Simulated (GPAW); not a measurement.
# A GW chain in GPAW: MoSe2 (P6_3/mmc)

Aim: the G0W0 gap of MoSe2 (P6_3/mmc) on PBE, step by step.

Method: PBE and many-body steps on it, plane waves, in GPAW 26.7.0.

The database entry behind the starting cell has ideal inner coordinates that were not refined, so it need not match the best structure at ambient conditions.

## 1. The structure

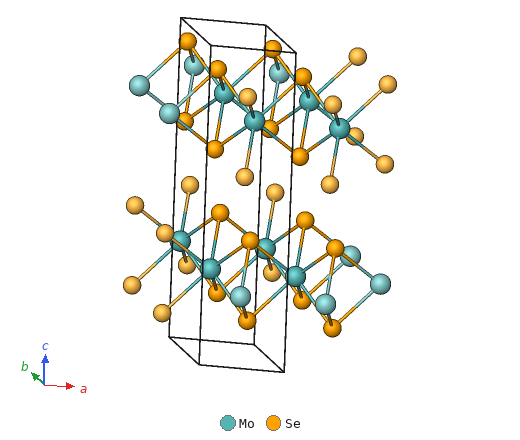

The starting structure, seen slightly off an axis (molybdenum teal, selenium orange). 2×2×1 cells are drawn. Some periodic images of atoms are drawn too.

Coordinates:

```
Mo Se
1.0
     3.28800    0.00000    0.00000
    -1.64400    2.84749    0.00000
     0.00000    0.00000   12.90000
Mo Se
2 4
Direct
  0.33333 0.66667 0.25000
  0.66667 0.33333 0.75000
  0.33333 0.66667 0.62500
  0.66667 0.33333 0.12500
  0.33333 0.66667 0.87500
  0.66667 0.33333 0.37500
```

The cell and positions come from the Crystallography Open Database and are kept as given unless a step says otherwise.

## 2. Ground state

This step: GPAW 26.7.0; DFT, PBE, plane waves, PAW.

The ground-state density comes first.

File run.py:

```python
import json
import numpy as np
from gpaw.mpi import world
from ase import Atoms
from gpaw import GPAW, PW, FermiDirac

atoms = Atoms(['Mo', 'Mo', 'Se', 'Se', 'Se', 'Se'],
    cell=[[3.2880000000, 0.0000000000, 0.0000000000],
      [-1.6440000000, 2.8474915276, 0.0000000000],
      [0.0000000000, 0.0000000000, 12.9000000000]],
    scaled_positions=[[0.3333333333, 0.6666666667, 0.2500000000],
      [0.6666666667, 0.3333333333, 0.7500000000],
      [0.3333333333, 0.6666666667, 0.6250000000],
      [0.6666666667, 0.3333333333, 0.1250000000],
      [0.3333333333, 0.6666666667, 0.8750000000],
      [0.6666666667, 0.3333333333, 0.3750000000]],
    pbc=(True, True, True))
calc = GPAW(mode=PW(450),
    xc='PBE',
    kpts={'size': (9, 9, 2), 'gamma': True},
    occupations=FermiDirac(0.001),
    nbands=-9,
    convergence={'density': 1e-6, 'bands': -3},
    maxiter=100,
    txt='gs.txt')
atoms.calc = calc
res = {'energy': atoms.get_potential_energy()}
kpts = calc.get_ibz_k_points()
res['kpts'] = kpts
res['eigenvalues'] = [calc.get_eigenvalues(kpt=k) for k in range(len(kpts))]
res['n_electrons'] = calc.get_number_of_electrons()
calc.write('gs.gpw')

if world.rank == 0:
    with open('result.json', 'w') as f:
        json.dump(res, f, default=lambda x: x.tolist())
```

Command:

```console
> mpirun -n 8 gpaw python run.py
```

Numbers of over 12 decimals in the logs are rounded to 6 here.

The log of the run:

```text
__  _  _
 | _ |_)|_||  |
 |__||  | ||/\| - 26.7.0

Input parameters:
  mode=PW(ecut=450.000000),
  convergence={'density': 1e-06, 'bands': -3},
  kpts=MonkhorstPack(size=(9, 9, 2), gamma=True),
  maxiter=100,
  nbands=-9,
  occupations=Occupations(name='fermi-dirac', width=0.001, fixmagmom=False),
  xc=XC(name='PBE')
  [... matrices ...]
Diagonalizing LCAO Hamiltonian
Converting LCAO to pw mode

        Se

           Mo

        Se

           Se

        Mo

           Se

Atoms  # Å, Bohr magnetons
|   | symbol |         x |        y |         z |    initial magnetic moments |
| 0 |     Mo | -0.000000 | 1.898328 |  3.225000 | ( 0.0000,  0.0000,  0.0000) |
| 1 |     Mo |  1.644000 | 0.949164 |  9.675000 | ( 0.0000,  0.0000,  0.0000) |
| 2 |     Se | -0.000000 | 1.898328 |  8.062500 | ( 0.0000,  0.0000,  0.0000) |
| 3 |     Se |  1.644000 | 0.949164 |  1.612500 | ( 0.0000,  0.0000,  0.0000) |
| 4 |     Se | -0.000000 | 1.898328 | 11.287500 | ( 0.0000,  0.0000,  0.0000) |
| 5 |     Se |  1.644000 | 0.949164 |  4.837500 | ( 0.0000,  0.0000,  0.0000) |

Unit cell  # Å
| periodic |         x |        y |         z |   lengths |     angles |
|      yes |  3.288000 | 0.000000 |  0.000000 |  3.288000 |  90.000000 |
|      yes | -1.644000 | 2.847492 |  0.000000 |  3.288000 |  90.000000 |
|      yes |  0.000000 | 0.000000 | 12.900000 | 12.900000 | 120.000000 |

Number of symmetries: 12
Symmetry operations  # r_c * U_cc + t_c -> r_c
|    | kind |            matrix            |
|  0 |  σ   |  1, 1, 0,  0,-1, 0,  0, 0, 1 |
|  1 |  S6  |  1, 1, 0, -1, 0, 0,  0, 0,-1 |
|  2 |  E   |  1, 0, 0,  0, 1, 0,  0, 0, 1 |
|  3 |  C2  |  1, 0, 0, -1,-1, 0,  0, 0,-1 |
|  4 |  C2  |  0, 1, 0,  1, 0, 0,  0, 0,-1 |
|  5 |  C3  |  0, 1, 0, -1,-1, 0,  0, 0, 1 |
|  6 |  S6  |  0,-1, 0,  1, 1, 0,  0, 0,-1 |
|  7 |  σ   |  0,-1, 0, -1, 0, 0,  0, 0, 1 |
|  8 |  σ   | -1, 0, 0,  1, 1, 0,  0, 0, 1 |
|  9 |  i   | -1, 0, 0,  0,-1, 0,  0, 0,-1 |
| 10 |  C3  | -1,-1, 0,  1, 0, 0,  0, 0, 1 |
| 11 |  C2  | -1,-1, 0,  0, 1, 0,  0, 0,-1 |

BZ-sampling:
  Number of BZ points: 162
  Number of IBZ points: 24

  Monkhorst-Pack size: [9, 9, 2]
  Monkhorst-Pack shift: [0.0, 0.0, 0.25]

K-points  # in reciprocal-cell coordinates
|     |                                coordinates |     weight |
|   0 | (  0.00000000,   0.00000000,   0.00000000) | 0.00617284 |
|   1 | (  0.00000000,   0.00000000,   0.50000000) | 0.00617284 |
|   2 | (  0.11111111,   0.00000000,   0.00000000) | 0.03703704 |
|   3 | (  0.11111111,   0.00000000,   0.50000000) | 0.03703704 |
|   4 | (  0.22222222,  -0.11111111,   0.00000000) | 0.03703704 |
|   5 | (  0.22222222,  -0.11111111,   0.50000000) | 0.03703704 |
|   6 | (  0.22222222,   0.00000000,   0.00000000) | 0.03703704 |
|   7 | (  0.22222222,   0.00000000,   0.50000000) | 0.03703704 |
|   8 | (  0.33333333,  -0.11111111,   0.00000000) | 0.07407407 |
|   9 | (  0.33333333,  -0.11111111,   0.50000000) | 0.07407407 |
| ... |                                            |            |
|  23 | (  0.44444444,   0.44444444,   0.50000000) | 0.03703704 |

Plane wave coefficients: 2630
Cutoff: 450.000000 eV

Spin-components: 1 (collinear spins)
Bands:           35
Projectors:      32
Spin-degeneracy: 2
Datatype:        complex128

  Storage: CPU
  Wave functions: 35_280_000 bytes (4_410_000 per core)
  Projectors: 26_208_000 bytes (3_276_000 per core)
  [... matrices ...]
Parallelization:
  kpt:    8
  domain: 1
  band:   1

Density:
  Valence electrons: 52.0
  Components: 1
  Grid points: [18 18 64]
  Charge: 0.0  # |e|

Potential:
  Grid points: [18 18 64]

species:
  Mo:
    name:    Molybdenum
    Z:       42.0
    valence: 14
    core:    28
    charge:  0.0  # [|e|]
    compensation charges:
      type: gauss
      rc: 0.38  # [Å]
      lmax: 2
    cutoffs:
      filter: 2.16  # [Å]
      core: 1.42  # [Å]
    projectors
    | kind |    occ | energy [eV] | rcut [Å] |
    |   4s |  2.000 |     -64.307 |    1.238 |
    |   5s |  1.000 |      -4.084 |    1.238 |
    |   4p |  6.000 |     -38.491 |    1.296 |
    |   5p |  0.000 |      -1.044 |    1.296 |
    |   4d |  5.000 |      -3.754 |    1.296 |
    |    d |        |      23.458 |    1.296 |

    Using partial waves for Mo as LCAO basis

  Se:
    name:    Selenium
    Z:       34.0
    valence: 6
    core:    28
    charge:  0.0  # [|e|]
    compensation charges:
      type: gauss
      rc: 0.27  # [Å]
      lmax: 2
    cutoffs:
      filter: 1.77  # [Å]
      core: 2.67  # [Å]
    projectors
    | kind |    occ | energy [eV] | rcut [Å] |
    |   4s |  2.000 |     -17.277 |    0.847 |
    |   4p |  4.000 |      -6.512 |    1.005 |
    |    s |        |       9.935 |    0.847 |
    |    p |        |      20.699 |    1.005 |
    |    d |        |       0.000 |    0.847 |

    Using partial waves for Se as LCAO basis

Reference energy: -484682.273785  # eV

eigensolver:
  PPCG
  Converge bands: -3
  niter=2

density mixing:
  MSR1-Mixer
  Pratt-step length: 0.05
  Maximum mixing coefficient: 0.75
  Old densities: 10
  SVD Regularization: 0.005
  Good broyden scale: 1.0
  Trust region scale: 1.0
  Backstep threshold: 4.0
  History deletion threshold: 6.0
  Fourier metric: weight=20.0, sigma=0.015

occupation numbers:
  Fermi-Dirac:
    width: 0.0010  # eV

poisson solver:
  ecut: 3600.000000  # eV

xc functional:
  name: PBE with 2 nearest neighbor stencil

Initialization done in: 1.369 s

convergence criteria:
- Maximum integral of absolute [dens]ity change: 1e-06 electrons / valence electron
- Maximum [total energy] change in last 3 cyles: 0.0005 eV / valence electron
- Maximum integral of absolute [eigenst]ate change: 4e-08 eV^2 / valence electron
maximum number of iterations: 100

SCF iterations
|iter     |     time |      energy | eigst |  dens |
|iter:   1|  |  -42.469825 | +0.59 |       |
|iter:   2|  |  -41.780593 | -1.15 | -1.03 |
|iter:   3|  |  -40.446290 | -1.04 | -1.10 |
|iter:   4|  |  -40.335672 | -1.70 | -1.46 |
|iter:   5|  |  -40.339020 | -2.55 | -1.86 |
|iter:   6|  |  -40.333630c| -3.02 | -2.25 |
|iter:   7|  |  -40.333675c| -4.90 | -3.15 |
|iter:   8|  |  -40.333692c| -5.53 | -3.62 |
|iter:   9|  |  -40.333682c| -5.44 | -3.88 |
|iter:  10|  |  -40.333682c| -7.31 | -4.40 |
|iter:  11|  |  -40.333682c| -8.04c| -5.08 |
|iter:  12|  |  -40.333682c| -8.54c| -5.73 |
|iter:  13|  |  -40.333682c| -8.98c| -6.34c|

Converged in 13 steps
SCF loop duration: 7.816 s (0.601 s/step)
Energy contributions relative to reference atoms: (reference = -484682.273785)
  [... matrices ...]
Energy contributions:
  Kinetic:          29.451725
  Coulomb:         -35.571784
  Zero:             -0.786998
  External:          0.000000
  Xc:              -33.426625
  Entropy:          -0.000000
  Spinorbit:         0.000000
  ----------------------------
  Free energy:     -40.333682
  Extrapolated:    -40.333682

dipole moment: (0.000025, 0.000043, 0.000193)  # |e|*Ang

Fermi level: 9.215
Eigenvalues  # (at kpt = [0.000, 0.000, 0.000])
| band index |      eig [eV] | occ [0-2] |
|          0 |       -52.893 |     2.000 |
|        ... |               |           |
|         18 |         5.536 |     2.000 |
|         19 |         6.592 |     2.000 |
|         20 |         6.592 |     2.000 |
|         21 |         6.631 |     2.000 |
|         22 |         6.631 |     2.000 |
|         23 |         7.366 |     2.000 |
|         24 |         7.571 |     2.000 |
|         25 |         8.447 |     2.000 |
|         26 |        10.848 |     0.000 |
[...]
|         30 |        11.133 |     0.000 |
|         31 |        11.133 |     0.000 |
|         32 |        11.307 |     0.000 |
|         33 |        11.307 |     0.000 |
|         34 |        13.651 |     0.000 |

Gap: 0.869 eV
Transition (v -> c):
  (s=0, k=0, n=25, [0.00, 0.00, 0.00]) -> (s=0, k=12, n=26, [0.33, 0.33, 0.00])
Direct/indirect transitions are different
Direct gap: 1.361 eV
Transition at: (s=0, k=12, n=25, [0.33, 0.33, 0.00])
# Writing to gs.gpw (mode='')
  [... matrices ...]
```

Wall time 11 s (8 MPI ranks of Arm Neoverse V2, shared host); peak memory 1.5 GiB.

Numbers from this step:

```
total energy               : -40.33 eV
gap                        : 0.8685 eV
k of the valence top       : 0, 0, 0
k of the conduction bottom : 0.3333, 0.3333, 0
least direct gap           : 1.361 eV
```

The gap is indirect, with the least direct gap 0.49 eV higher.

## 3. Bands along the symmetry lines

The cheap functional maps the bands first; the places of the edges decide which points the dearer methods must see.

File run.py:

```python
import json
import numpy as np
from gpaw.mpi import world
from gpaw import GPAW

path = [[0.000000, 0.000000, 0.000000],
    [0.062500, 0.000000, 0.000000],
    [0.125000, 0.000000, 0.000000],
    [0.187500, 0.000000, 0.000000],
    [0.250000, 0.000000, 0.000000],
    [0.312500, 0.000000, 0.000000],
    [0.375000, 0.000000, 0.000000],
    [0.437500, 0.000000, 0.000000],
    [0.500000, 0.000000, 0.000000],
    [0.479167, 0.041667, 0.000000],
    [0.458333, 0.083333, 0.000000],
    [0.437500, 0.125000, 0.000000],
    [0.416667, 0.166667, 0.000000],
    [0.395833, 0.208333, 0.000000],
    [0.375000, 0.250000, 0.000000],
    [0.354167, 0.291667, 0.000000],
    [0.333333, 0.333333, 0.000000],
    [0.291667, 0.291667, 0.000000],
    [0.250000, 0.250000, 0.000000],
    [0.208333, 0.208333, 0.000000],
    [0.166667, 0.166667, 0.000000],
    [0.125000, 0.125000, 0.000000],
    [0.083333, 0.083333, 0.000000],
    [0.041667, 0.041667, 0.000000],
    [0.000000, 0.000000, 0.000000],
    [0.000000, 0.000000, 0.062500],
    [0.000000, 0.000000, 0.125000],
    [0.000000, 0.000000, 0.187500],
    [0.000000, 0.000000, 0.250000],
    [0.000000, 0.000000, 0.312500],
    [0.000000, 0.000000, 0.375000],
    [0.000000, 0.000000, 0.437500],
    [0.000000, 0.000000, 0.500000],
    [0.062500, 0.000000, 0.500000],
    [0.125000, 0.000000, 0.500000],
    [0.187500, 0.000000, 0.500000],
    [0.250000, 0.000000, 0.500000],
    [0.312500, 0.000000, 0.500000],
    [0.375000, 0.000000, 0.500000],
    [0.437500, 0.000000, 0.500000],
    [0.500000, 0.000000, 0.500000],
    [0.479167, 0.041667, 0.500000],
    [0.458333, 0.083333, 0.500000],
    [0.437500, 0.125000, 0.500000],
    [0.416667, 0.166667, 0.500000],
    [0.395833, 0.208333, 0.500000],
    [0.375000, 0.250000, 0.500000],
    [0.354167, 0.291667, 0.500000],
    [0.333333, 0.333333, 0.500000],
    [0.291667, 0.291667, 0.500000],
    [0.250000, 0.250000, 0.500000],
    [0.208333, 0.208333, 0.500000],
    [0.166667, 0.166667, 0.500000],
    [0.125000, 0.125000, 0.500000],
    [0.083333, 0.083333, 0.500000],
    [0.041667, 0.041667, 0.500000],
    [0.000000, 0.000000, 0.500000],
    [0.500000, 0.000000, 0.500000],
    [0.500000, 0.000000, 0.437500],
    [0.500000, 0.000000, 0.375000],
    [0.500000, 0.000000, 0.312500],
    [0.500000, 0.000000, 0.250000],
    [0.500000, 0.000000, 0.187500],
    [0.500000, 0.000000, 0.125000],
    [0.500000, 0.000000, 0.062500],
    [0.500000, -0.000000, 0.000000],
    [0.333333, 0.333333, 0.500000],
    [0.333333, 0.333333, 0.437500],
    [0.333333, 0.333333, 0.375000],
    [0.333333, 0.333333, 0.312500],
    [0.333333, 0.333333, 0.250000],
    [0.333333, 0.333333, 0.187500],
    [0.333333, 0.333333, 0.125000],
    [0.333333, 0.333333, 0.062500],
    [0.333333, 0.333333, 0.000000]]
calc = GPAW('gs.gpw').fixed_density(kpts=path,
    symmetry='off',
    nbands=36,
    convergence={'bands': 32},
    txt='bands.txt')
res = {}
kpts = calc.get_ibz_k_points()
res['kpts'] = kpts
res['eigenvalues'] = [calc.get_eigenvalues(kpt=k) for k in range(len(kpts))]
res['n_electrons'] = calc.get_number_of_electrons()

if world.rank == 0:
    with open('result.json', 'w') as f:
        json.dump(res, f, default=lambda x: x.tolist())
```

Command:

```console
> mpirun -n 8 gpaw python run.py
```

The log of the run:

```text
Diagonalizing LCAO Hamiltonian
Converting LCAO to pw mode
convergence criteria:
- Maximum integral of absolute [eigenst]ate change: 4e-08 eV^2 / valence electron
maximum number of iterations: 100

SCF iterations
|iter     |     time |      energy | eigst |  dens |
|iter:   1|  |             | +0.43 |       |
|iter:   2|  |             | -1.15 |       |
|iter:   3|  |             | -2.36 |       |
[...]
|iter:   9|  |             | -6.74 |       |
|iter:  10|  |             | -7.28 |       |
|iter:  11|  |             | -7.99c|       |
SCF steps: 11
  __  _  _
 | _ |_)|_||  |
 |__||  | ||/\| - 26.7.0

Input parameters:
  mode=PW(ecut=450.000000),
  convergence={'bands': 32},
  gpts=array([18, 18, 64]),
  kpts=KPoints(kpts=array([[ 0.      ,  0.      ,  0.      ],
         [ 0.0625  ,  0.      ,  0.      ],
         [ 0.125   ,  0.      ,  0.      ],
         [ 0.1875  ,  0.      ,  0.      ],
[...]
[ 0.479167,  0.041667,  0.      ],
         [ 0.458333,  0.083333,  0.      ],
[...]
[ 0.416667,  0.166667,  0.      ],
[...]
[ 0.5     ,  0.      ,  0.0625  ],
         [ 0.5     , -0.      ,  0.      ],
[...]
[ 0.333333,  0.333333,  0.125   ],
         [ 0.333333,  0.333333,  0.0625  ],
         [ 0.333333,  0.333333,  0.      ]])),
  maxiter=100,
  nbands=36,
  occupations=Occupations(name='fermi-dirac', width=0.001, fixmagmom=False),
  parallel={},
  symmetry=Symmetry(point_group=False, time_reversal=False),
  xc=XC(name='PBE')
  [... matrices ...]
timing:  # [seconds]
  Total: 0.036  # ━━━━━━━━━━━━━━━━━━━━━━━━━━━━━━━━━━━━━━━━━━━━━━━━━━━━━━━━━━━
```

Wall time 20 s (8 MPI ranks); peak memory 1.7 GiB; 2.5 min of CPU time.

This step gave:

* gap: 0.8685 eV
* k of the valence top: 0, 0, 0
* k of the conduction bottom: 0.3333, 0.3333, 0
* least direct gap: 1.361 eV

The gap is 0.869 eV, as in the run before at this level.

The electronic bands at the labelled points (eV, zero at the top of the highest filled band):

```csv
point,band 23,band 24,band 25,band 26,band 27,band 28,band 29,band 30
Γ,-1.82,-1.08,-0.88,0.00,2.40,2.40,2.45,2.45
M,-1.41,-1.32,-1.21,-1.21,1.34,1.39,1.70,1.96
K,-2.45,-2.45,-0.66,-0.49,0.87,0.87,1.75,2.65
Γ,-1.82,-1.08,-0.88,0.00,2.40,2.40,2.45,2.45
A,-1.84,-1.84,-0.20,-0.20,2.42,2.42,2.42,2.42
L,-1.31,-1.31,-1.26,-1.26,1.36,1.36,1.85,1.85
H,-2.59,-2.59,-0.59,-0.59,0.87,0.87,2.20,2.20
A,-1.84,-1.84,-0.20,-0.20,2.42,2.42,2.42,2.42
jump to L,-1.31,-1.31,-1.26,-1.26,1.36,1.36,1.85,1.85
M,-1.41,-1.32,-1.21,-1.21,1.34,1.39,1.70,1.96
jump to H,-2.59,-2.59,-0.59,-0.59,0.87,0.87,2.20,2.20
K,-2.45,-2.45,-0.66,-0.49,0.87,0.87,1.75,2.65
```

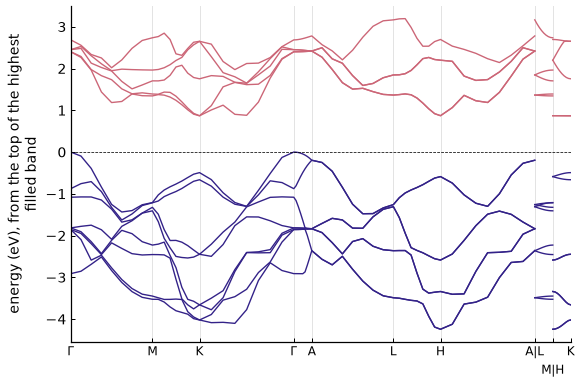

Electronic bands along the path; lines of filled and empty bands in two colours.

## 4. Empty states on the mesh, 6×6×2 mesh, 170 bands

The sums over transitions need many empty states on a uniform mesh; this step solves for them.

File run.py:

```python
import json
import numpy as np
from gpaw.mpi import world
from gpaw import GPAW

calc = GPAW('gs.gpw').fixed_density(kpts={'size': (6, 6, 2), 'gamma': True},
    nbands=198,
    convergence={'bands': 170},
    update_fermi_level=True,
    txt='nscf.txt')
calc.write('full.gpw', mode='all')
res = {}
kpts = calc.get_ibz_k_points()
res['kpts'] = kpts
res['eigenvalues'] = [calc.get_eigenvalues(kpt=k) for k in range(len(kpts))]
res['n_electrons'] = calc.get_number_of_electrons()

if world.rank == 0:
    with open('result.json', 'w') as f:
        json.dump(res, f, default=lambda x: x.tolist())
```

Command:

```console
> mpirun -n 8 gpaw python run.py
```

The log of the run:

```text
Diagonalizing LCAO Hamiltonian
Converting LCAO to pw mode
convergence criteria:
- Maximum integral of absolute [eigenst]ate change: 4e-08 eV^2 / valence electron
maximum number of iterations: 100

SCF iterations
|iter     |     time |      energy | eigst |  dens |
|iter:   1|  |             | +3.92 |       |
|iter:   2|  |             | +2.72 |       |
|iter:   3|  |             | +1.59 |       |
[...]
|iter:  12|  |             | -6.33 |       |
|iter:  13|  |             | -7.06 |       |
|iter:  14|  |             | -7.43c|       |
SCF steps: 14
  __  _  _
 | _ |_)|_||  |
 |__||  | ||/\| - 26.7.0

Input parameters:
  mode=PW(ecut=450.000000),
  convergence={'bands': 170},
  gpts=array([18, 18, 64]),
  kpts=MonkhorstPack(size=(6, 6, 2), gamma=True),
  maxiter=100,
  nbands=198,
  occupations=Occupations(name='fermi-dirac', width=0.001, fixmagmom=False),
  parallel={},
  xc=XC(name='PBE')
# Writing to full.gpw (mode='all')
  [... matrices ...]

timing:  # [seconds]
  Total: 0.122  # ━━━━━━━━━━━━━━━━━━━━━━━━━━━━━━━━━━━━━━━━━━━━━━━━━━━━━━━━━━━
```

The job ended after 46 s (8 MPI ranks; peak memory 1.8 GiB; 5.2 min of CPU time).

This step gave:

```yaml
gap: 0.8685 eV
k_of_the_valence_top: 0, 0, 0
k_of_the_conduction_bottom: 0.3333, 0.3333, 0
least_direct_gap: 1.361 eV
k_points_computed: 14
lowest_point_of_the_top_converged_band_above_the_valence_top: 54.6425 eV
```

On this mesh the gap is 0.869 eV.

[end of part 1 of 2]

[Paths, hosts, dates, memory and timing lines, banners, echoed tables and standing remarks are left out of the program output.]

[Logs are printed without paths, hosts, clocks, repeated set-up lines and the standing remarks that a program may print on its own settings, such as how far it seeks lower states.]

[Runs of the session that timed out or met a known fault of the program may be left out.]

[Hosts, paths, dates, database ids (printed as entryN), source tags and the programs' standing remarks are cut or masked in the printed files.]
